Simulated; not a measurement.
# A hop: V_H in AlH₃

An H vacancy in AlH₃ (R3̄c), in a supercell of 64 atoms. A path for an H atom between two relaxed sites was found by the nudged elastic band method with five images, the highest of which climbs to the saddle (PBEsol). Points are images; the line only guides the eye.

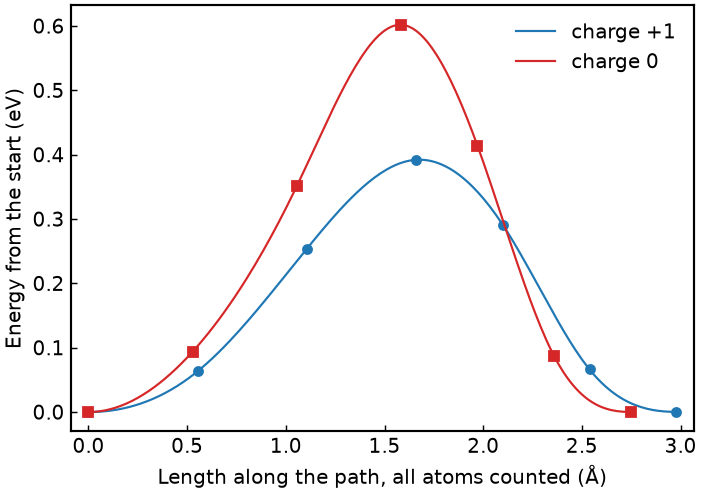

The hop is easiest in charge state +1 and hardest in 0. The barrier in charge state +1 is 0.39 eV, the same both ways to within 0.01 eV. At the highest image the moving H atom is 1.63 Å from its nearest neighbour, an Al atom, against 1.70 Å at the start. The barrier in charge state 0 is 0.60 eV, the same both ways to within 0.01 eV. With an assumed attempt frequency of 10¹³ per second, that means about 2.6 × 10⁶ hops per second at 300 K in charge state +1. No image-charge correction is applied; it largely cancels along a path at fixed charge. Whether AlH₃ takes this structure at room conditions isn't tested here.

Values given without a source come from calculations.

Run times and hardware (nudged elastic band, Al16H47, 63 atoms, k-mesh 1×1×1, cutoff 420 eV), all on 4 threads of Arm Neoverse V2, shared host:

| level | charge | wall time |
| --- | --- | --- |
| PBEsol | +1 | 63 s |
| PBEsol, spin-polarised | 0 | 2.7 min |
